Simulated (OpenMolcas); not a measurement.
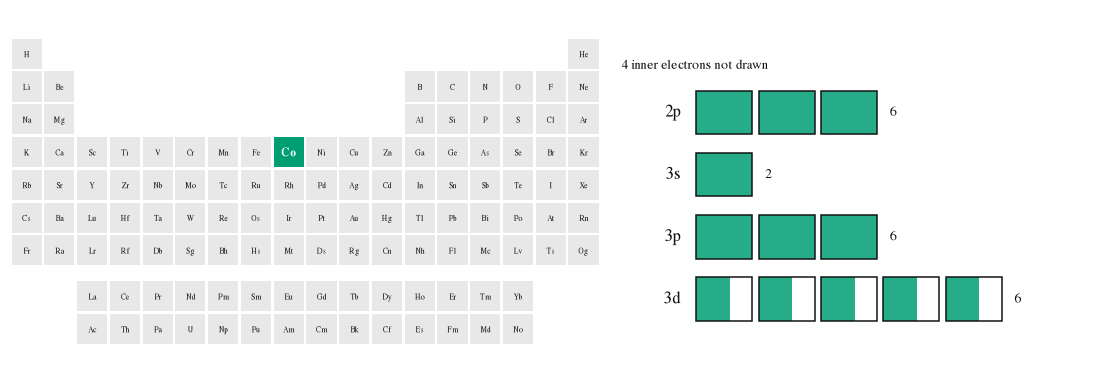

Left, the place of cobalt in the periodic table; right, the outer shells of the leading configuration of the lowest level: a box for each of the 2l + 1 orbitals, shaded by the share of the shell that is filled, with the electron count at the right.

Co³⁺: multiconfigurational calculation (part 1 of 2)

- system: Co³⁺, among 5 point charges of −2.6 e at 2.23 Å, trigonal bipyramid (D3h), axial distortion 1.19, whose field is part of the energies.
- method: state-averaged CASSCF, active space 6 electrons in the shell 3d, basis ANO-RCC-VTZP, DKH2 scalar Hamiltonian, spin-orbit coupling by RASSI with atomic mean-field integrals (OpenMolcas)

## The input
```
&GATEWAY
Coord
1

Co 0.0 0.0 0.0
Basis=ANO-RCC-VTZP
Group=NoSym
NoMove
AngMom=0.0 0.0 0.0
AMFI
XField
5 Angstrom 0
2.230000 0.000000 0.000000 -2.600000
-1.115000 1.931237 0.000000 -2.600000
-1.115000 -1.931237 0.000000 -2.600000
0.000000 0.000000 2.653700 -2.600000
0.000000 0.000000 -2.653700 -2.600000
&SEWARD
&RASSCF
FileOrb=start.orb
Symmetry=1
Spin=5
nActEl=6 0 0
Inactive=9
Ras2=5
CIRoot=5 5 1
SDav=5
CIMx=300
Iter=120 100
PrWF=0.3
OrbListing=Nothing
MaxOrb=0
>>> COPY $Project.JobIph JOB001
&RASSCF
FileOrb=start.orb
Symmetry=1
Spin=3
nActEl=6 0 0
Inactive=9
Ras2=5
CIRoot=45 45 1
SDav=45
CIMx=300
Iter=120 100
PrWF=0.3
OrbListing=Nothing
MaxOrb=0
>>> COPY $Project.JobIph JOB002
&RASSCF
FileOrb=start.orb
Symmetry=1
Spin=1
nActEl=6 0 0
Inactive=9
Ras2=5
CIRoot=50 50 1
SDav=50
CIMx=300
Iter=120 100
PrWF=0.3
OrbListing=Nothing
MaxOrb=0
>>> COPY $Project.JobIph JOB003
&RASSI
NrOfJobIphs=3 5 45 50
1 2 3 4 5
1 2 3 4 5 6 7 8 9 10 11 12 13 14 15 16 17 18 19 20 21 22 23 24 25 26 27
28 29 30 31 32 33 34 35 36 37 38 39 40 41 42 43 44 45
1 2 3 4 5 6 7 8 9 10 11 12 13 14 15 16 17 18 19 20 21 22 23 24 25 26 27
28 29 30 31 32 33 34 35 36 37 38 39 40 41 42 43 44 45 46 47 48 49 50
IphNames
JOB001
JOB002
JOB003
EJob
SpinOrbit
DIPRint=1.0
SOCoupling=1000.0
Subsets=2
Property=9
'ANGMOM' 1 'ANGMOM' 2 'ANGMOM' 3 'MLTPL  1' 1 'MLTPL  1' 2 'MLTPL  1' 3
'AMFI' 1 'AMFI' 2 'AMFI' 3
SOProperty=3
'ANGMOM' 1 'ANGMOM' 2 'ANGMOM' 3
```

The file start.orb holds starting orbitals from an earlier step. A driver script formed the levels outside the program, from RASSI's spin-orbit matrix and the active-space energies, averaged over the components of each term or state.

Hardware: 1 thread of Arm Neoverse V1, 24 GiB of memory available, shared host.

Command:
```bash
OMP_NUM_THREADS=1 MOLCAS_MEM=1689 MOLCAS_PROJECT=a pymolcas a.inp > a.log  # once for each step of the input, in one work folder
```

## Log (extracts)
```
--- SEWARD ---
Basis set label: CO.ANO-RCC...6S5P3D2F1G.

      Electronic valence basis set:
      ------------------
      Associated Effective Charge  27.000000 au
      Associated Actual Charge     27.000000 au
      Nuclear Model: Point charge

      Shell  nPrim  nBasis  Cartesian Spherical Contaminant
         s      21       6        X
         p      15       5        X
         d      10       3                 X
         f       6       2                 X
         g       4       1                 X
                  Relativistic Douglas-Kroll-Hess integrals:
                    - DKH order of Hamiltonian: 2
                    - DKH order of Properties : 0
                  Atomic mean-field integrals
--- RASSCF ---
Wave function specifications:
      -----------------------------

      Number of closed shell electrons          18
      Number of electrons in active shells       6
      Max number of holes in RAS1 space          0
      Max nr of electrons in RAS3 space          0
      Number of inactive orbitals                9
      Number of active orbitals                  5
      Number of secondary orbitals              45
      Spin quantum number                      2.0
      State symmetry                             1
Orbital specifications:
      -----------------------

      Symmetry species                           1
                                                 a
      Frozen orbitals                            0
      Inactive orbitals                          9
      Active orbitals                            5
      RAS1 orbitals                              0
      RAS2 orbitals                              5
      RAS3 orbitals                              0
      Secondary orbitals                        45
      Deleted orbitals                           0
      Number of basis functions                 59
      Number of CSFs                             5
      Number of root(s) required                 5
      Iter CI   SX   CI       RASSCF       Energy    max ROT     max BLB   max BLB  Level Ln srch  Step   QN
          iter iter root      energy       change     param      element    value   shift minimum  type update
 Nr of preliminary CI iterations:   1
      Total energies have been shifted. Add                -1000.00 au
        1   1   12    0  -398.17091589    0.00E+00  -1.68E-01*  12  29 1  4.91E-01*  0.00   0.00    SX    NO
        2   1   14    0  -398.44858619   -2.78E-01* -5.44E-02    9  23 1  3.60E-01*  0.48   0.00    SX    NO
        3   1   14    0  -398.50092445   -5.23E-02* -2.99E-02    7  21 1 -1.22E-01*  0.24   0.00    SX    NO
        4   1   14    0  -398.50886795   -7.94E-03* -1.56E-02    9  23 1  7.18E-02*  0.35   0.00    SX    NO
        5   1   13    0  -398.51141515   -2.55E-03*  5.23E-03    7  21 1 -3.65E-02*  0.29   0.66    QN   YES
        6   1   11    0  -398.51232559   -9.10E-04*  1.04E-03    8  22 1 -5.01E-04*  0.31   1.01    QN   YES
        7   1    9    0  -398.51232595   -3.63E-07* -3.72E-04   14  21 1 -8.41E-05   0.31   0.88    QN   YES
        8   1    9    0  -398.51232600   -5.22E-08* -1.84E-05    9  23 1  4.62E-05   0.31   1.00    QN   YES
        9   1    7    0  -398.51232601   -2.06E-09   5.46E-06   14  21 1 -3.38E-06   0.31   1.11    QN   YES
      Convergence after  9 iterations
       10   1    7    0  -398.51232601   -3.32E-11   5.46E-06    8  25 1 -3.58E-07   0.31   1.11    QN   YES
      Natural orbitals and occupation numbers for root  1
      sym 1:   1.000000   2.000000   1.000000   1.000000   1.000000
      Natural orbitals and occupation numbers for root  2
      sym 1:   1.000000   1.000000   1.000000   2.000000   1.000000
      Natural orbitals and occupation numbers for root  3
      sym 1:   1.000000   1.000000   2.000000   1.000000   1.000000
::    RASSCF root number  1 Total energy:  -1398.51680591
::    RASSCF root number  2 Total energy:  -1398.51680591
::    RASSCF root number  3 Total energy:  -1398.51141438
::    RASSCF root number  4 Total energy:  -1398.50830192
::    RASSCF root number  5 Total energy:  -1398.50830191
--- RASSCF ---
Wave function specifications:
      -----------------------------

      Number of closed shell electrons          18
      Number of electrons in active shells       6
      Max number of holes in RAS1 space          0
      Max nr of electrons in RAS3 space          0
      Number of inactive orbitals                9
      Number of active orbitals                  5
      Number of secondary orbitals              45
      Spin quantum number                      1.0
      State symmetry                             1
Orbital specifications:
      -----------------------

      Symmetry species                           1
                                                 a
      Frozen orbitals                            0
      Inactive orbitals                          9
      Active orbitals                            5
      RAS1 orbitals                              0
      RAS2 orbitals                              5
      RAS3 orbitals                              0
      Secondary orbitals                        45
      Deleted orbitals                           0
      Number of basis functions                 59
      Number of CSFs                            45
      Number of root(s) required                45
      Iter CI   SX   CI       RASSCF       Energy    max ROT     max BLB   max BLB  Level Ln srch  Step   QN
          iter iter root      energy       change     param      element    value   shift minimum  type update
 Nr of preliminary CI iterations:   1
      Total energies have been shifted. Add                -1000.00 au
        1   1   14    0  -398.33323514    0.00E+00  -8.29E-03   14  31 1 -2.14E-02*  0.31   0.00    SX    NO
        2   1   13    0  -398.33391769   -6.83E-04* -2.42E-03    9  21 1 -1.85E-02*  0.29   0.00    SX    NO
        3   1   13    0  -398.33402149   -1.04E-04*  1.76E-03    7  23 1  6.29E-03*  0.30   0.00    SX    NO
        4   1   12    0  -398.33404885   -2.74E-05* -8.68E-04    9  21 1 -4.25E-03*  0.29   0.00    SX    NO
        5   1   12    0  -398.33405676   -7.91E-06* -3.20E-04    7  23 1  2.15E-03*  0.30   0.65    QN   YES
        6   1    8    0  -398.33406015   -3.39E-06* -5.74E-06    8  22 1 -1.93E-05   0.30   1.00    QN   YES
        7   1    5    0  -398.33406015   -6.50E-10  -1.59E-06    9  21 1 -5.77E-06   0.30   1.30    QN   YES
      Convergence after  7 iterations
        8   1    5    0  -398.33406015   -3.96E-11  -1.59E-06    7  23 1  3.52E-07   0.30   1.30    QN   YES
      Natural orbitals and occupation numbers for root  1
      sym 1:   1.001255   1.499995   1.500004   0.999994   0.998753
      Natural orbitals and occupation numbers for root  2
      sym 1:   0.998753   1.500004   1.499995   0.999994   1.001254
      Natural orbitals and occupation numbers for root  3
      sym 1:   0.436930   1.654879   1.126656   1.654879   1.126656
::    RASSCF root number  1 Total energy:  -1398.40014675
::    RASSCF root number  2 Total energy:  -1398.40014675
::    RASSCF root number  3 Total energy:  -1398.39937547
::    RASSCF root number  4 Total energy:  -1398.39776642
::    RASSCF root number  5 Total energy:  -1398.39776642
::    RASSCF root number  6 Total energy:  -1398.39582486
::    RASSCF root number  7 Total energy:  -1398.39582486
::    RASSCF root number  8 Total energy:  -1398.39478859
::    RASSCF root number  9 Total energy:  -1398.39476707
::    RASSCF root number 10 Total energy:  -1398.39421528
::    RASSCF root number 11 Total energy:  -1398.39421528
::    RASSCF root number 12 Total energy:  -1398.38507171
::    RASSCF root number 13 Total energy:  -1398.38507171
::    RASSCF root number 14 Total energy:  -1398.38266457
::    RASSCF root number 15 Total energy:  -1398.37877039
::    RASSCF root number 16 Total energy:  -1398.37835692
::    RASSCF root number 17 Total energy:  -1398.37828592
::    RASSCF root number 18 Total energy:  -1398.37807245
::    RASSCF root number 19 Total energy:  -1398.37807245
::    RASSCF root number 20 Total energy:  -1398.37793630
::    RASSCF root number 21 Total energy:  -1398.37793630
::    RASSCF root number 22 Total energy:  -1398.36759575
::    RASSCF root number 23 Total energy:  -1398.36752819
::    RASSCF root number 24 Total energy:  -1398.36668431
::    RASSCF root number 25 Total energy:  -1398.36668431
::    RASSCF root number 26 Total energy:  -1398.36362986
::    RASSCF root number 27 Total energy:  -1398.36358967
::    RASSCF root number 28 Total energy:  -1398.36358967
::    RASSCF root number 29 Total energy:  -1398.36310964
::    RASSCF root number 30 Total energy:  -1398.36310964
--- RASSCF ---
Wave function specifications:
      -----------------------------

      Number of closed shell electrons          18
      Number of electrons in active shells       6
      Max number of holes in RAS1 space          0
      Max nr of electrons in RAS3 space          0
      Number of inactive orbitals                9
      Number of active orbitals                  5
      Number of secondary orbitals              45
      Spin quantum number                      0.0
      State symmetry                             1
Orbital specifications:
      -----------------------

      Symmetry species                           1
                                                 a
      Frozen orbitals                            0
      Inactive orbitals                          9
      Active orbitals                            5
      RAS1 orbitals                              0
      RAS2 orbitals                              5
      RAS3 orbitals                              0
      Secondary orbitals                        45
      Deleted orbitals                           0
      Number of basis functions                 59
      Number of CSFs                            50
      Number of root(s) required                50
      Iter CI   SX   CI       RASSCF       Energy    max ROT     max BLB   max BLB  Level Ln srch  Step   QN
          iter iter root      energy       change     param      element    value   shift minimum  type update
 Nr of preliminary CI iterations:   1
      Total energies have been shifted. Add                -1000.00 au
        1   1   14    0  -398.24533843    0.00E+00  -3.89E-03   10  27 1 -9.98E-03*  0.30   0.00    SX    NO
        2   1   13    0  -398.24550633   -1.68E-04* -1.18E-03    9  21 1 -9.32E-03*  0.28   0.00    SX    NO
        3   1   13    0  -398.24553296   -2.66E-05* -8.54E-04    7  23 1  3.29E-03*  0.29   0.00    SX    NO
        4   1   12    0  -398.24554020   -7.24E-06* -4.32E-04    8  22 1 -2.22E-03*  0.29   0.00    SX    NO
        5   1   11    0  -398.24554237   -2.17E-06* -1.60E-04    7  23 1  1.15E-03*  0.29   0.64    QN   YES
        6   1    7    0  -398.24554334   -9.70E-07*  2.13E-05    8  22 1 -1.05E-05   0.29   1.00    QN   YES
        7   1    6    0  -398.24554334   -3.87E-10   1.39E-05    9  21 1 -3.14E-06   0.29   1.53    QN   YES
      Convergence after  7 iterations
        8   1    6    0  -398.24554334   -6.25E-11   1.39E-05    7  23 1  7.95E-07   0.29   1.53    QN   YES
      Natural orbitals and occupation numbers for root  1
      sym 1:   0.328099   1.012005   1.822809   1.012000   1.825087
      Natural orbitals and occupation numbers for root  2
      sym 1:   0.328099   1.012001   1.825087   1.012005   1.822809
      Natural orbitals and occupation numbers for root  3
      sym 1:   0.999542   1.000460   1.499998   1.000003   1.499997
::    RASSCF root number  1 Total energy:  -1398.34393011
::    RASSCF root number  2 Total energy:  -1398.34393011
::    RASSCF root number  3 Total energy:  -1398.34231979
::    RASSCF root number  4 Total energy:  -1398.34231979
::    RASSCF root number  5 Total energy:  -1398.34045778
::    RASSCF root number  6 Total energy:  -1398.34040449
::    RASSCF root number  7 Total energy:  -1398.33780886
::    RASSCF root number  8 Total energy:  -1398.33780877
::    RASSCF root number  9 Total energy:  -1398.33668321
::    RASSCF root number 10 Total energy:  -1398.33668321
::    RASSCF root number 11 Total energy:  -1398.33577825
::    RASSCF root number 12 Total energy:  -1398.33470978
::    RASSCF root number 13 Total energy:  -1398.33470978
::    RASSCF root number 14 Total energy:  -1398.33159552
::    RASSCF root number 15 Total energy:  -1398.33115905
::    RASSCF root number 16 Total energy:  -1398.33115905
::    RASSCF root number 17 Total energy:  -1398.32816084
::    RASSCF root number 18 Total energy:  -1398.32816084
::    RASSCF root number 19 Total energy:  -1398.32723542
::    RASSCF root number 20 Total energy:  -1398.32723542
::    RASSCF root number 21 Total energy:  -1398.32405840
::    RASSCF root number 22 Total energy:  -1398.32402215
::    RASSCF root number 23 Total energy:  -1398.29850340
::    RASSCF root number 24 Total energy:  -1398.28502432
::    RASSCF root number 25 Total energy:  -1398.28502432
::    RASSCF root number 26 Total energy:  -1398.28464586
::    RASSCF root number 27 Total energy:  -1398.28464586
::    RASSCF root number 28 Total energy:  -1398.27697122
::    RASSCF root number 29 Total energy:  -1398.25039596
::    RASSCF root number 30 Total energy:  -1398.25035769
```

(Continued in part 2.) Outcome of the run: converged.

Timing: the OpenMolcas run behind this took 32 s of wall time on one thread of Arm Neoverse V1. The machine was shared with other jobs, which can slow a run.
